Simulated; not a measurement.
**Run report: C$_{2}$H$_{6}$Zn, geometry relaxation**

System: C$_{2}$H$_{6}$Zn.
Method: RKS PBE0-D4/def2-TZVP.

Figures and captions count atoms from 1; the log counts them from 0 in places.

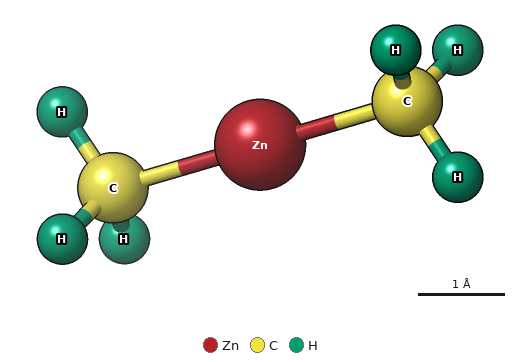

The input geometry (ball-and-stick view, seen at a tilt). Sticks mark near contacts. Bond lengths as drawn: C–H 1.09 Å and C–Zn 1.94 Å.

**Input**
```yaml
crystal:
  periodic: [false, false, false]
  atoms:
    - {symbol: Zn, position_ang: [0.057184, -0.368123, 0.451764]}
    - {symbol: C, position_ang: [0.646383, 1.260745, 1.332667]}
    - {symbol: C, position_ang: [-0.530853, -1.999659, -0.423299]}
    - {symbol: H, position_ang: [-0.140307, 2.020288, 1.321602]}
    - {symbol: H, position_ang: [1.523846, 1.681960, 0.834120]}
    - {symbol: H, position_ang: [0.914193, 1.074582, 2.376113]}
    - {symbol: H, position_ang: [-1.406257, -2.423000, 0.076522]}
    - {symbol: H, position_ang: [0.256369, -2.758337, -0.415494]}
    - {symbol: H, position_ang: [-0.801147, -1.810390, -1.465682]}
basis:
  gaussian: {orbitals: def2-TZVP}
hamiltonian: {xc: pbe0, dispersion: d4}
relax: {f_tol: 0.005, max_steps: 200}
```

Command:
```bash
dft run in.yaml --threads 8 --pin off --events-out ev --progress --plain --max-ram 19148MiB
```

**What the program printed**
```
Functional definition: PBE0
  name "PBE0"
  cite "Adamo & Barone, J. Chem. Phys. 110, 6158 (1999) doi:10.1063/1.478522"
  cite "Perdew, Burke & Ernzerhof, Phys. Rev. Lett. 77, 3865 (1996) doi:10.1103/PhysRevLett.77.3865"
  parent pbe
  parameter a = 0.25
  parameter kappa = 0.804
  parameter beta = 0.06672455060314922
  exchange = (1 - a)*pbe_x(kappa = kappa, mu = beta*pi^2/3) + a*exact_x
  correlation = pbe_c(beta = beta)
1165 factors; their error is unknown
mean field evaluation 1: about -50570.2100 eV, gradient 8.0e1 eV
mean field evaluation 2: about -50562.2768 eV, gradient 1.1e2 eV
mean field evaluation 4: about -50582.7803 eV, gradient 4.9e0 eV
mean field evaluation 8: about -50582.8914 eV, gradient 4.3e-2 eV
mean field -50582.89138423 eV, -1858.8869720552 hartree, gradient 6.6e-6 eV, S^2 0.000000; 0 other end points of the search recorded, 0 dependent functions left out
the calculation of the forces begins
reference -50582.89141618 eV, -1858.8869732292 hartree; 24, 24 occupied and 122, 122 virtual orbitals, 1165 factors
relax step   1: F+E_penalty+E_count = -50582.98509613 eV  Δ(F+E_penalty+E_count) = +0.000e0 eV  max|allowed force component| = 2.282e-2 eV/Å  Δτ_max = 0.0000 Å  (26 SCF iters, accepted)
these checks for a lower state are left out or cut short: starts, cluster_reference, orbital_swaps, neighbouring_geometries, increment
1165 factors; their error is unknown
mean field evaluation 16: about -50582.8184 eV, gradient 3.4e-1 eV
mean field -50582.89142922 eV, -1858.8869737086 hartree, gradient 5.2e-6 eV, S^2 0.000000; 0 other end points of the search recorded, 0 dependent functions left out
the calculation of the forces begins
reference -50582.89146117 eV, -1858.8869748825 hartree; 24, 24 occupied and 122, 122 virtual orbitals, 1165 factors
relax step   2: F+E_penalty+E_count = -50582.98515092 eV  Δ(F+E_penalty+E_count) = -5.479e-5 eV  max|allowed force component| = 5.761e-3 eV/Å  Δτ_max = 0.0023 Å  (32 SCF iters, accepted)
these checks for a lower state are left out or cut short: starts, cluster_reference, orbital_swaps, neighbouring_geometries, increment
1165 factors; their error is unknown
mean field -50582.89142550 eV, -1858.8869735719 hartree, gradient 1.0e-5 eV, S^2 0.000000; 0 other end points of the search recorded, 0 dependent functions left out
the calculation of the forces begins
reference -50582.89145744 eV, -1858.8869747458 hartree; 24, 24 occupied and 122, 122 virtual orbitals, 1165 factors
relax step   3: F+E_penalty+E_count = -50582.98515261 eV  Δ(F+E_penalty+E_count) = -1.695e-6 eV  max|allowed force component| = 4.578e-4 eV/Å  Δτ_max = 0.0005 Å  (22 SCF iters, accepted)
1165 factors; their error is unknown
mean field evaluation 32: about -50562.2779 eV, gradient 1.1e2 eV
```

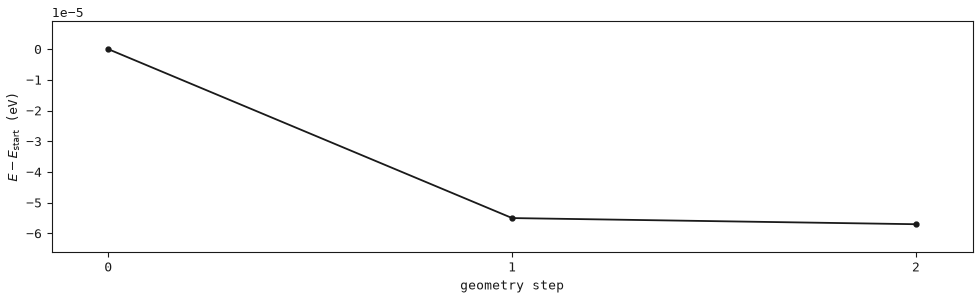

Progress of the relaxation, step by step (the first geometry is step 0 here and step 1 in the log). The energy falls by next to nothing (0.0 eV) in 2 geometry steps. The largest force component goes from 0.023 to 0.00046 eV/Å. The atoms keep their places after the best rigid fit (all moves are under 0.005 Å).

```
mean field -50582.89142550 eV, -1858.8869735719 hartree, gradient 1.0e-5 eV, S^2 0.000000; 1 other end points of the search recorded, 0 dependent functions left out
the calculation of the forces begins
reference -50582.89145744 eV, -1858.8869747458 hartree; 24, 24 occupied and 122, 122 virtual orbitals, 1165 factors
Total energy: -50582.98518456 eV, -1858.8904191536 hartree
Atom 0 at     0.057694    -0.369040     0.454150 Å, force     0.000007    -0.000037     0.000049 eV/Å
Atom 1 at     0.646147     1.260852     1.331794 Å, force     0.000153     0.000104     0.000458 eV/Å
Atom 2 at    -0.530729    -1.999037    -0.423321 Å, force    -0.000055    -0.000400     0.000092 eV/Å
Atom 3 at    -0.140192     2.020446     1.321096 Å, force     0.000015    -0.000035    -0.000090 eV/Å
Atom 4 at     1.523536     1.682202     0.833720 Å, force    -0.000070    -0.000017    -0.000066 eV/Å
Atom 5 at     0.913460     1.072396     2.375095 Å, force    -0.000084     0.000018    -0.000304 eV/Å
Atom 6 at    -1.406144    -2.422076     0.076806 Å, force     0.000105     0.000129    -0.000104 eV/Å
Atom 7 at     0.256754    -2.757485    -0.415282 Å, force    -0.000088     0.000168    -0.000045 eV/Å
Atom 8 at    -0.801116    -1.810192    -1.465746 Å, force     0.000017     0.000068     0.000011 eV/Å
Dipole moment:    -0.000002     0.000009    -0.000014 e Å
```

**Trajectory as extended XYZ (Å, eV, eV/Å), 3 frames, from step=1 to step=3**
```
9
Properties=species:S:1:pos:R:3:forces:R:3 step=1 energy=-50582.98510
Zn    0.0572   -0.3681    0.4518    0.0064  -0.0012   0.0228
C     0.6464    1.2607    1.3327   -0.0030   0.0074  -0.0155
C    -0.5309   -1.9997   -0.4233   -0.0013   0.0044  -0.0075
H    -0.1403    2.0203    1.3216    0.0063  -0.0017  -0.0024
H     1.5238    1.6820    0.8341   -0.0068   0.0009   0.0015
H     0.9142    1.0746    2.3761   -0.0021  -0.0117   0.0008
H    -1.4063   -2.4230    0.0765   -0.0011   0.0037   0.0016
H     0.2564   -2.7583   -0.4155    0.0030   0.0029   0.0004
H    -0.8011   -1.8104   -1.4657   -0.0015  -0.0046  -0.0018
9
Properties=species:S:1:pos:R:3:forces:R:3 step=2 energy=-50582.98515
Zn    0.0576   -0.3690    0.4539    0.0015   0.0033   0.0030
C     0.6462    1.2609    1.3320   -0.0014   0.0014  -0.0058
C    -0.5308   -1.9992   -0.4235   -0.0003   0.0011  -0.0018
H    -0.1402    2.0206    1.3212    0.0020  -0.0023  -0.0001
H     1.5236    1.6824    0.8339   -0.0025  -0.0014   0.0012
H     0.9136    1.0727    2.3753    0.0002  -0.0015   0.0017
H    -1.4061   -2.4221    0.0768   -0.0005  -0.0003   0.0004
H     0.2567   -2.7575   -0.4153    0.0004  -0.0005   0.0001
H    -0.8013   -1.8107   -1.4660    0.0004   0.0002   0.0013
9
Properties=species:S:1:pos:R:3:forces:R:3 step=3 energy=-50582.98515
Zn    0.0577   -0.3690    0.4541    0.0000   0.0000   0.0000
C     0.6461    1.2609    1.3318    0.0002   0.0001   0.0005
C    -0.5307   -1.9990   -0.4233   -0.0001  -0.0004   0.0001
H    -0.1402    2.0204    1.3211    0.0000   0.0000  -0.0001
H     1.5235    1.6822    0.8337   -0.0001   0.0000  -0.0001
H     0.9135    1.0724    2.3751   -0.0001   0.0000  -0.0003
H    -1.4061   -2.4221    0.0768    0.0001   0.0001  -0.0001
H     0.2568   -2.7575   -0.4153   -0.0001   0.0002   0.0000
H    -0.8011   -1.8102   -1.4657    0.0000   0.0001   0.0000
```

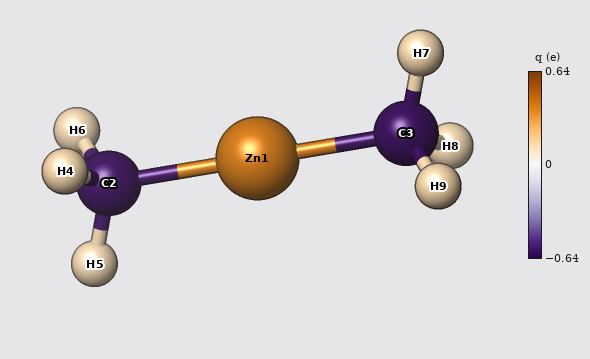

Mulliken charges, as the colour of each atom (ball-and-stick view, seen at a tilt; atoms are numbered from 1 in the order of the input; Mulliken charges depend strongly on the basis). By element: Zn +0.42, C −0.61 and H +0.13 e.

**Key numbers**

| quantity | value |
| --- | --- |
| outcome | converged |
| total energy | −50582.9852 eV |
| mean-field energy | −50582.8915 eV |
| dispersion energy | −0.0937 eV |
| SCF solution under orbital rotations | stable |
| largest force (length of the vector) at the end | under 0.001 eV/Å |
| dipole moment | 0.00 D |
| hardware | 8 threads of Intel Xeon, 31 GiB of memory available, shared host |
| wall time | 2.1 s (CPU time 13 s) |
| peak memory | 0.47 GiB |
